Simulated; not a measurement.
## Run report: Si16C17, nudged elastic band (part 1 of 3)

Si16C17 (defect cell, 33 atoms in the cell), computed with DFT PBE, scalar-relativistic, plane waves, PAW, no spin polarisation.

The structure derives from a Materials Project entry.

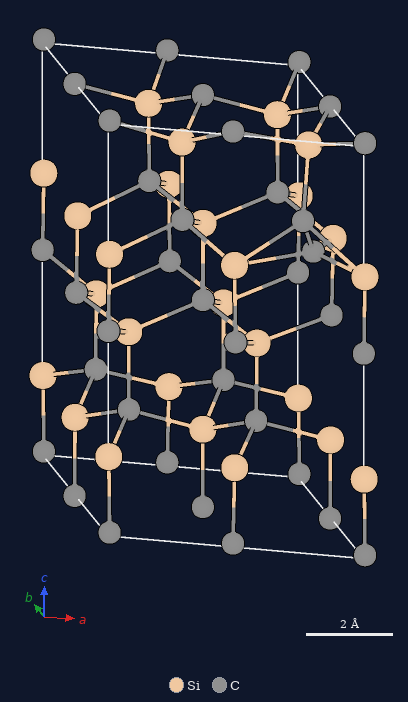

Figure 1. The structure as given in the input (ball-and-stick view of the cell of the calculation, seen slightly off an axis).

## The input
```yaml
crystal:
  lattice:
    - [-3.0941201812, -5.3591733585, 0.0]
    - [6.1882403624, -1.0e-10, 0.0]
    - [0.0, 0.0, 10.1293391981]
  atoms:
    - { symbol: Si, position: [0.3314790526, 0.1639299506, 0.9420973246] }
    - { symbol: Si, position: [0.3289792222, 0.6634668697, 0.9376582915] }
    - { symbol: Si, position: [0.8225105195, 0.1460124854, 0.965665676] }
    - { symbol: Si, position: [0.8335183584, 0.6634792773, 0.9376550434] }
    - { symbol: Si, position: [0.1691550728, 0.8392511249, 0.4317726719] }
    - { symbol: Si, position: [0.1676459873, 0.3383973771, 0.4383694701] }
    - { symbol: Si, position: [0.6659730613, 0.8328916565, 0.4382169906] }
    - { symbol: Si, position: [0.6697995712, 0.3383957342, 0.4383748603] }
    - { symbol: Si, position: [0.4953836061, 0.0022652376, 0.683631117] }
    - { symbol: Si, position: [0.5003482373, 0.5016694837, 0.6877800691] }
    - { symbol: Si, position: [1.0059362186, 0.0023018257, 0.6836095166] }
    - { symbol: Si, position: [1.0202066374, 0.5413980543, 0.671711733] }
    - { symbol: Si, position: [0.4947117405, -0.0027266042, 0.1932133432] }
    - { symbol: Si, position: [0.4996078545, 0.5001770267, 0.1879336769] }
    - { symbol: Si, position: [1.0015990091, -0.0027211061, 0.1932122952] }
    - { symbol: Si, position: [0.998970801, 0.4989090742, 0.1896586836] }
    - { symbol: C, position: [0.3341983989, 0.1693528028, 0.7524511248] }
    - { symbol: C, position: [0.3333327832, 0.6699521734, 0.7480016521] }
    - { symbol: C, position: [0.8596571249, 0.2201893222, 0.6939992447] }
    - { symbol: C, position: [0.8356498299, 0.6699834874, 0.7479958085] }
    - { symbol: C, position: [0.165401844, 0.8317689254, 0.2496901829] }
    - { symbol: C, position: [0.1670467317, 0.3329155115, 0.2502241406] }
    - { symbol: C, position: [0.6656624601, 0.832287548, 0.2512535377] }
    - { symbol: C, position: [0.6649024994, 0.3329098544, 0.2502280037] }
    - { symbol: C, position: [0.0012302277, 0.0010660481, 0.4972324903] }
    - { symbol: C, position: [0.0079393905, 0.5168257308, 0.489160151] }
    - { symbol: C, position: [0.4989004185, 0.0010691216, 0.4972482475] }
    - { symbol: C, position: [0.5000005501, 0.5009548737, 0.5013669009] }
    - { symbol: C, position: [0.0034840543, -0.0091465794, 0.0101884579] }
    - { symbol: C, position: [-0.0049743589, 0.4910314368, 0.0004136895] }
    - { symbol: C, position: [0.4863827047, -0.0091593706, 0.0101931469] }
    - { symbol: C, position: [0.4994277537, 0.4998229733, -0.0007023544] }
    - { symbol: C, position: [0.7772822929, 1.0556034287, 0.7961485858] }
basis:
  ecutwfc: 420
  xc_grid: 2
kpoints:
  mp_grid: { grid: [2, 2, 2], shift: [0.0, 0.0, 0.0] }
hamiltonian:
  xc: pbe
scf:
  occupations: { method: gaussian, width: 0.02 }
output:
  forces: true
neb:
  images: 5
  f_tol: 0.05
  max_iterations: 70
  order_check: false
  final_atoms:
    - { symbol: Si, position: [0.3365207227, 0.1664816416, 0.9376550434] }
    - { symbol: Si, position: [0.3365331303, 0.6710207778, 0.9376582915] }
    - { symbol: Si, position: [0.8539875146, 0.1774894805, 0.965665676] }
    - { symbol: Si, position: [0.8360700494, 0.6685209474, 0.9420973246] }
    - { symbol: Si, position: [0.1607488751, 0.8308449272, 0.4317726719] }
    - { symbol: Si, position: [0.1671083435, 0.3340269387, 0.4382169906] }
    - { symbol: Si, position: [0.6616026229, 0.8323540127, 0.4383694701] }
    - { symbol: Si, position: [0.6616042658, 0.3302004288, 0.4383748603] }
    - { symbol: Si, position: [0.4586019457, -0.0202066374, 0.671711733] }
    - { symbol: Si, position: [0.4983305163, 0.4996517627, 0.6877800691] }
    - { symbol: Si, position: [0.9976981743, -0.0059362186, 0.6836095166] }
    - { symbol: Si, position: [0.9977347624, 0.5046163939, 0.683631117] }
    - { symbol: Si, position: [0.5010909258, 0.001029199, 0.1896586836] }
    - { symbol: Si, position: [0.4998229733, 0.5003921455, 0.1879336769] }
    - { symbol: Si, position: [1.0027211061, -0.0015990091, 0.1932122952] }
    - { symbol: Si, position: [1.0027266042, 0.5052882595, 0.1932133432] }
    - { symbol: C, position: [0.3300165126, 0.1643501701, 0.7479958085] }
    - { symbol: C, position: [0.3300478266, 0.6666672168, 0.7480016521] }
    - { symbol: C, position: [0.7798106778, 0.1403428751, 0.6939992447] }
    - { symbol: C, position: [0.8306471972, 0.6658016011, 0.7524511248] }
    - { symbol: C, position: [0.1682310746, 0.834598156, 0.2496901829] }
    - { symbol: C, position: [0.167712452, 0.3343375399, 0.2512535377] }
    - { symbol: C, position: [0.6670844885, 0.8329532683, 0.2502241406] }
    - { symbol: C, position: [0.6670901456, 0.3350975006, 0.2502280037] }
    - { symbol: C, position: [-0.0010660481, -0.0012302277, 0.4972324903] }
    - { symbol: C, position: [-0.0010691216, 0.5010995815, 0.4972482475] }
    - { symbol: C, position: [0.4831742692, -0.0079393905, 0.489160151] }
    - { symbol: C, position: [0.4990451263, 0.4999994499, 0.5013669009] }
    - { symbol: C, position: [0.0091465794, -0.0034840543, 0.0101884579] }
    - { symbol: C, position: [0.0091593706, 0.5136172953, 0.0101931469] }
    - { symbol: C, position: [0.5089685632, 0.0049743589, 0.0004136895] }
    - { symbol: C, position: [0.5001770267, 0.5005722463, -0.0007023544] }
    - { symbol: C, position: [0.9443965713, 1.2227177071, 0.7961485858] }
```

Hardware: 4 threads of Intel Xeon @ 2.50GHz (Skylake/Cascade Lake), 189 GiB of memory available, shared host.

Launch command:
```bash
dft run input.yaml --threads 4 --pin off --max-ram 10240MiB --backend cpu --events-out ev --progress --plain --runs-dir out
```

## Output
```
Warning: neb: disabling space-group detection — the band's intermediate images generally break the endpoint symmetry, so no spatial operation reduces the k-mesh or symmetrises the density, except that a semilocal band can use its path's symmetry ahead of convergence; time reversal is kept, so that k and −k are solved as one point where they differ and the mesh holds both, and exact exchange and, on two spinor components, a DFT+U term hold to it where the run has them: on two components no moment then forms, and a state that bears one, which a typed moment (crystal.atoms[].spin; refused beside efield: under a hybrid functional) reaches, can lie lower, under hf by electronvolts; crystal.symmetry.detect: false (a key that needs symmetry detection or time reversal refuses this as the deck is read) with time_reversal: false beside it drops time reversal too
Engine: dft, x86_64-unknown-linux-gnu
Pseudopotentials: kind: paw
Pseudopotential: Si, paw, valence charge 4, recommended cutoff 420 eV (normal), Si.paw
Pseudopotential: C, paw, valence charge 4, recommended cutoff 420 eV (normal), C.paw
Functional definition: PBE
  parameter kappa = 0.804
  parameter beta = 0.06672455060314922
  exchange = pbe_x(kappa = kappa, mu = beta*pi^2/3)
  correlation = pbe_c(beta = beta)
parallel-image band execution: 4 concurrent image workers
NEB image 0
Crystal: 33 atoms, lattice volume = 335.928 Å³
Basis set: ecut = 420 eV, 6603 PW (Γ), exchange–correlation on 90×90×144 points (8 copies of the dense FFT grid, shifted against one another)
Bands: 99, of which v1, the nominal top of the filled ones, is band 66 counted from 1 (65 counted from 0)
Symmetry: 1 space group operations
k-points: 8
Non-local potential: Si, projectors of the file, l = 0: 2, l = 1: 2, l = 2: 2
Non-local potential: C, projectors of the file, l = 0: 2, l = 1: 2, l = 2: 1
PAW form: soft (Blöchl's): semilocal exchange-correlation on the pseudo side does not see the compensation charge
PAW one-centre angular grid: Si, 110 points (default); XC on 64 Gauss nodes
PAW one-centre angular grid: C, 110 points (default); XC on 64 Gauss nodes
Initial density: superposition of atomic densities (neutral atoms: chi_scale 0, normalization atom), corrected by the library's trained network
Initial wavefunctions: pseudopotential atomic-orbital guess
Functional: x = pbe(κ = 0.804, μ = 0.2195149727645171), c = pbe(β = 0.06672455060314922)
SCF iter   1: F=—  HF=-14438.097629 eV  |F-HF|=—  |Δ(HF+E_count)|=         —  Δρ=5.50e-3  dr2=1.65e-1  ethr=1.77e-3  ⟨swp⟩=6.0  Hψ=3652  notcnv=0  defer=107
preconditioner: auto → Resta (q_TF=auto, 2.335 Å⁻¹)  ε∞=4.8  [insulator: Δε(μ)=0.817 eV  Ē_g=11.891 eV  σ=0.020 eV  W_gap=1.00  n_scr=66 (ndim 8)  ℏωp=23.3 eV  f_vac=0.000  D(μ)=0.00/eV (n_scr^D=0)  ε∞_Penn≈4.8]
SCF iter   2: F=—  HF=-14438.065884 eV  |F-HF|=—  |Δ(HF+E_count)|=   3.17e-2  Δρ=2.73e-3  dr2=3.05e-2  ethr=1.25e-4  ⟨swp⟩=2.1  Hψ=1125  notcnv=0  defer=210
SCF iter   3: F=—  HF=-14438.059908 eV  |F-HF|=—  |Δ(HF+E_count)|=   5.98e-3  Δρ=8.30e-4  dr2=3.15e-3  ethr=2.31e-5  ⟨swp⟩=2.0  Hψ=1162  notcnv=0  defer=211
SCF iter   4: F=—  HF=-14438.059452 eV  |F-HF|=—  |Δ(HF+E_count)|=   4.56e-4  Δρ=2.28e-4  dr2=2.16e-4  ethr=2.39e-6  ⟨swp⟩=2.0  Hψ=1109  notcnv=0  defer=211
SCF iter   5: F=—  HF=-14438.059467 eV  |F-HF|=—  |Δ(HF+E_count)|=   1.50e-5  Δρ=7.74e-5  dr2=2.17e-5  ethr=1.64e-7  ⟨swp⟩=2.0  Hψ=1109  notcnv=0  defer=211
SCF iter   6: F=—  HF=-14438.059538 eV  |F-HF|=—  |Δ(HF+E_count)|=   7.17e-5  Δρ=2.24e-5  dr2=1.51e-6  ethr=1.65e-8  ⟨swp⟩=2.0  Hψ=1219  notcnv=0  defer=211
SCF iter   7: F=-14438.059539 eV  HF=-14438.059539 eV  |F-HF|=1.10e-8  |Δ(HF+E_count)|=   7.01e-7  Δρ=4.92e-6  dr2=8.52e-8  ethr=7.58e-11  ⟨swp⟩=3.0  Hψ=2859  notcnv=0
SCF 1 converged in 7 iterations: F = -14438.059539 eV  dr2 = 8.52e-8
  greatest PAW one-centre occupation: 0.694 electrons in one spin orbital (limit 2), on the C atom at site 18 (counted from 0), in its partial waves of l = 0
NSCF: frozen V_eff on 8 k-points
NEB image 6
SCF iter   1: F=—  HF=-14438.097641 eV  |F-HF|=—  |Δ(HF+E_count)|=         —  Δρ=5.50e-3  dr2=1.65e-1  ethr=1.77e-3  ⟨swp⟩=6.0  Hψ=3651  notcnv=0  defer=107
SCF iter   2: F=—  HF=-14438.065879 eV  |F-HF|=—  |Δ(HF+E_count)|=   3.18e-2  Δρ=2.73e-3  dr2=3.05e-2  ethr=1.25e-4  ⟨swp⟩=2.1  Hψ=1125  notcnv=0  defer=210
SCF iter   3: F=—  HF=-14438.059915 eV  |F-HF|=—  |Δ(HF+E_count)|=   5.96e-3  Δρ=8.27e-4  dr2=3.12e-3  ethr=2.31e-5  ⟨swp⟩=2.0  Hψ=1162  notcnv=0  defer=211
SCF iter   4: F=—  HF=-14438.059467 eV  |F-HF|=—  |Δ(HF+E_count)|=   4.48e-4  Δρ=2.27e-4  dr2=2.14e-4  ethr=2.36e-6  ⟨swp⟩=2.0  Hψ=1109  notcnv=0  defer=211
SCF iter   5: F=—  HF=-14438.059470 eV  |F-HF|=—  |Δ(HF+E_count)|=   3.25e-6  Δρ=7.70e-5  dr2=2.16e-5  ethr=1.62e-7  ⟨swp⟩=2.0  Hψ=1109  notcnv=0  defer=211
SCF iter   6: F=—  HF=-14438.059538 eV  |F-HF|=—  |Δ(HF+E_count)|=   6.85e-5  Δρ=2.24e-5  dr2=1.52e-6  ethr=1.64e-8  ⟨swp⟩=2.0  Hψ=1219  notcnv=0  defer=211
SCF iter   7: F=-14438.059539 eV  HF=-14438.059539 eV  |F-HF|=1.11e-8  |Δ(HF+E_count)|=   6.95e-7  Δρ=4.92e-6  dr2=8.50e-8  ethr=7.58e-11  ⟨swp⟩=3.0  Hψ=2859  notcnv=0
SCF 2 converged in 7 iterations: F = -14438.059539 eV  dr2 = 8.50e-8
[... from here on the iterations of each SCF are left out, up to the last one ...]
NSCF: frozen V_eff on 8 k-points
NEB end point (image 0): max|allowed force component| = 2.202e-3 eV/Å (the criterion of neb.relax_end_points is 1.000e-2)
NEB end point (image 6): max|allowed force component| = 2.202e-3 eV/Å (the criterion of neb.relax_end_points is 1.000e-2)
NEB image 1
preconditioner: auto → Resta (q_TF=auto, 2.335 Å⁻¹)  ε∞=4.8  [insulator: Δε(μ)=0.443 eV  Ē_g=11.924 eV  σ=0.020 eV  W_gap=1.00  n_scr=66 (ndim 8)  ℏωp=23.3 eV  f_vac=0.000  D(μ)=0.00/eV (n_scr^D=0)  ε∞_Penn≈4.8]
SCF 3 converged in 8 iterations: F = -14437.522370 eV  dr2 = 1.37e-8
NEB image 2
preconditioner: auto → Resta (q_TF=auto, 2.335 Å⁻¹)  ε∞=4.8  [insulator: Δε(μ)=0.070 eV  Ē_g=11.942 eV  σ=0.020 eV  W_gap=0.99  n_scr=66 (ndim 8)  ℏωp=23.3 eV  f_vac=0.000  D(μ)=0.64/eV (n_scr^D=0)  ε∞_Penn≈4.8]
preconditioner: auto → Kerker (q_TF=auto, 2.335 Å⁻¹)  [metal: Δε(μ)=0.019 eV  Ē_g=11.946 eV  σ=0.020 eV  W_gap=0.49  n_scr=66 (ndim 8)  ℏωp=23.3 eV  f_vac=0.000  D(μ)=11.32/eV (n_scr^D=96)]
SCF 4 converged in 10 iterations: F = -14436.386271 eV  dr2 = 4.45e-8
NEB image 3
preconditioner: auto → Resta (q_TF=auto, 2.335 Å⁻¹)  ε∞=4.8  [insulator: Δε(μ)=0.074 eV  Ē_g=11.948 eV  σ=0.020 eV  W_gap=0.99  n_scr=66 (ndim 8)  ℏωp=23.3 eV  f_vac=0.000  D(μ)=0.48/eV (n_scr^D=0)  ε∞_Penn≈4.8]
SCF 5 converged in 9 iterations: F = -14435.839646 eV  dr2 = 1.23e-8
NEB image 4
preconditioner: auto → Kerker (q_TF=auto, 2.335 Å⁻¹)  [metal: Δε(μ)=0.019 eV  Ē_g=11.946 eV  σ=0.020 eV  W_gap=0.49  n_scr=66 (ndim 8)  ℏωp=23.3 eV  f_vac=0.000  D(μ)=11.31/eV (n_scr^D=96)]
SCF 6 converged in 10 iterations: F = -14436.386271 eV  dr2 = 4.24e-8
NEB image 5
SCF 7 converged in 8 iterations: F = -14437.522370 eV  dr2 = 1.39e-8
NEB iter   1: max|band force component| = 1.897e1 eV/Å  barrier→ = 2.2199 eV  barrier← = 2.2199 eV  Δτ_max = 0.1097 Å  (59 SCF iters)
NEB image 1
Initial density: handed on by an earlier stage of this run
Initial wavefunctions: those handed on with the density
preconditioner: auto → Resta (q_TF=auto, 2.335 Å⁻¹)  ε∞=4.8  [insulator: Δε(μ)=0.327 eV  Ē_g=11.892 eV  σ=0.020 eV  W_gap=1.00  n_scr=66 (ndim 8)  ℏωp=23.3 eV  f_vac=0.000  D(μ)=0.00/eV (n_scr^D=0)  ε∞_Penn≈4.8]
SCF 8 converged in 8 iterations: F = -14437.919976 eV  dr2 = 5.51e-9
NEB image 2
preconditioner: auto → Kerker (q_TF=auto, 2.335 Å⁻¹)  [metal: Δε(μ)=0.010 eV  Ē_g=11.888 eV  σ=0.020 eV  W_gap=0.28  n_scr=66 (ndim 8)  ℏωp=23.3 eV  f_vac=0.000  D(μ)=13.80/eV (n_scr^D=110)]
SCF 9 converged in 10 iterations: F = -14437.745808 eV  dr2 = 5.75e-8
NEB image 3
preconditioner: auto → Resta (q_TF=auto, 2.335 Å⁻¹)  ε∞=4.8  [insulator: Δε(μ)=0.094 eV  Ē_g=11.887 eV  σ=0.020 eV  W_gap=1.00  n_scr=66 (ndim 8)  ℏωp=23.3 eV  f_vac=0.000  D(μ)=0.06/eV (n_scr^D=0)  ε∞_Penn≈4.8]
SCF 10 converged in 10 iterations: F = -14437.771846 eV  dr2 = 2.84e-8
NEB image 4
SCF 11 converged in 10 iterations: F = -14437.745808 eV  dr2 = 5.88e-8
NEB image 5
SCF 12 converged in 8 iterations: F = -14437.919976 eV  dr2 = 5.52e-9
NEB iter   2: max|band force component| = 2.611e0 eV/Å  barrier→ = 0.3137 eV  barrier← = 0.3137 eV  Δτ_max = 0.0455 Å  (46 SCF iters)
[... from here on the SCF iterations and repeated set-up lines of each step are left out, up to the last step ...]
NEB image 1
SCF 13 converged in 6 iterations: F = -14437.975290 eV  dr2 = 4.98e-8
NEB image 2
SCF 14 converged in 7 iterations: F = -14437.881676 eV  dr2 = 1.80e-8
NEB image 3
SCF 15 converged in 7 iterations: F = -14437.939022 eV  dr2 = 1.36e-8
NEB image 4
SCF 16 converged in 7 iterations: F = -14437.881677 eV  dr2 = 1.85e-8
NEB image 5
SCF 17 converged in 6 iterations: F = -14437.975290 eV  dr2 = 5.05e-8
NEB iter   3: max|band force component| = 1.610e0 eV/Å  barrier→ = 0.1779 eV  barrier← = 0.1779 eV  Δτ_max = 0.1214 Å  (33 SCF iters)
NEB image 1
SCF 18 converged in 7 iterations: F = -14437.997943 eV  dr2 = 9.34e-9
NEB image 2
SCF 19 converged in 7 iterations: F = -14438.036292 eV  dr2 = 5.08e-8
NEB image 3
SCF 20 converged in 7 iterations: F = -14438.117465 eV  dr2 = 8.43e-8
NEB image 4
SCF 21 converged in 7 iterations: F = -14438.036293 eV  dr2 = 5.08e-8
NEB image 5
SCF 22 converged in 7 iterations: F = -14437.997943 eV  dr2 = 9.31e-9
NEB iter   4: max|band force component| = 1.244e0 eV/Å  barrier→ = 0.0616 eV  barrier← = 0.0616 eV  Δτ_max = 0.0918 Å  (35 SCF iters)
NEB image 1
SCF 23 converged in 6 iterations: F = -14438.004098 eV  dr2 = 6.88e-8
NEB image 2
SCF 24 converged in 7 iterations: F = -14438.088777 eV  dr2 = 1.91e-8
NEB image 3
SCF 25 converged in 7 iterations: F = -14438.164843 eV  dr2 = 5.68e-8
NEB image 4
SCF 26 converged in 7 iterations: F = -14438.088776 eV  dr2 = 1.91e-8
NEB image 5
SCF 27 converged in 6 iterations: F = -14438.004098 eV  dr2 = 6.89e-8
NEB iter   5: max|band force component| = 2.015e0 eV/Å  barrier→ = 0.0554 eV  barrier← = 0.0554 eV  Δτ_max = 0.0463 Å  (33 SCF iters)
NEB image 1
SCF 28 converged in 7 iterations: F = -14438.002579 eV  dr2 = 7.81e-9
NEB image 2
SCF 29 converged in 7 iterations: F = -14438.105429 eV  dr2 = 5.70e-8
NEB image 3
SCF 30 converged in 7 iterations: F = -14438.204825 eV  dr2 = 6.61e-8
NEB image 4
SCF 31 converged in 7 iterations: F = -14438.105426 eV  dr2 = 5.71e-8
NEB image 5
SCF 32 converged in 7 iterations: F = -14438.002575 eV  dr2 = 7.78e-9
NEB iter   6: max|band force component| = 8.579e-1 eV/Å  barrier→ = 0.0570 eV  barrier← = 0.0570 eV  Δτ_max = 0.0454 Å  (35 SCF iters)
NEB image 1
SCF 33 converged in 6 iterations: F = -14438.008639 eV  dr2 = 4.47e-8
NEB image 2
SCF 34 converged in 7 iterations: F = -14438.142299 eV  dr2 = 1.63e-8
NEB image 3
SCF 35 converged in 7 iterations: F = -14438.259658 eV  dr2 = 2.62e-8
NEB image 4
SCF 36 converged in 7 iterations: F = -14438.142298 eV  dr2 = 1.64e-8
NEB image 5
SCF 37 converged in 6 iterations: F = -14438.008638 eV  dr2 = 4.47e-8
NEB iter   7: max|band force component| = 6.178e-1 eV/Å  barrier→ = 0.0509 eV  barrier← = 0.0509 eV  Δτ_max = 0.0455 Å  (33 SCF iters)
NEB image 1
SCF 38 converged in 6 iterations: F = -14438.009259 eV  dr2 = 1.11e-8
NEB image 2
SCF 39 converged in 5 iterations: F = -14438.152335 eV  dr2 = 8.08e-8
NEB image 3
SCF 40 converged in 7 iterations: F = -14438.278204 eV  dr2 = 1.06e-8
NEB image 4
SCF 41 converged in 5 iterations: F = -14438.152333 eV  dr2 = 8.14e-8
NEB image 5
SCF 42 converged in 6 iterations: F = -14438.009259 eV  dr2 = 1.11e-8
NEB iter   8: max|band force component| = 1.798e-1 eV/Å  barrier→ = 0.0503 eV  barrier← = 0.0503 eV  CI = image 5  Δτ_max = 0.0547 Å  (29 SCF iters)
NEB image 1
SCF 43 converged in 6 iterations: F = -14438.013096 eV  dr2 = 4.26e-8
NEB image 2
SCF 44 converged in 6 iterations: F = -14438.147046 eV  dr2 = 2.23e-8
NEB image 3
SCF 45 converged in 7 iterations: F = -14438.279113 eV  dr2 = 6.71e-9
NEB image 4
SCF 46 converged in 7 iterations: F = -14438.182991 eV  dr2 = 1.01e-8
NEB image 5
SCF 47 converged in 6 iterations: F = -14438.000856 eV  dr2 = 8.90e-8
NEB iter   9: max|band force component| = 2.086e-1 eV/Å  barrier→ = 0.0587 eV  barrier← = 0.0587 eV  CI = image 5  Δτ_max = 0.0227 Å  (32 SCF iters)
NEB image 1
SCF 48 converged in 6 iterations: F = -14438.014837 eV  dr2 = 1.20e-8
NEB image 2
SCF 49 converged in 6 iterations: F = -14438.142400 eV  dr2 = 7.35e-9
NEB image 3
SCF 50 converged in 6 iterations: F = -14438.279155 eV  dr2 = 1.33e-8
NEB image 4
SCF 51 converged in 6 iterations: F = -14438.195626 eV  dr2 = 5.63e-8
NEB image 5
SCF 52 converged in 7 iterations: F = -14437.993685 eV  dr2 = 6.40e-9
NEB iter  10: max|band force component| = 1.688e-1 eV/Å  barrier→ = 0.0659 eV  barrier← = 0.0659 eV  CI = image 5  Δτ_max = 0.0197 Å  (31 SCF iters)
NEB image 1
SCF 53 converged in 5 iterations: F = -14438.016324 eV  dr2 = 2.64e-8
NEB image 2
SCF 54 converged in 6 iterations: F = -14438.134272 eV  dr2 = 5.32e-9
NEB image 3
SCF 55 converged in 6 iterations: F = -14438.277931 eV  dr2 = 1.28e-8
NEB image 4
SCF 56 converged in 6 iterations: F = -14438.205821 eV  dr2 = 1.32e-8
NEB image 5
SCF 57 converged in 6 iterations: F = -14437.986949 eV  dr2 = 3.50e-8
```

The PBE path search behind this (33 atoms in its input) took 16 min (wall time) on 4 threads of Intel Xeon at 2.5 GHz (Skylake/Cascade Lake). The machine was shared, and the program was a development build.
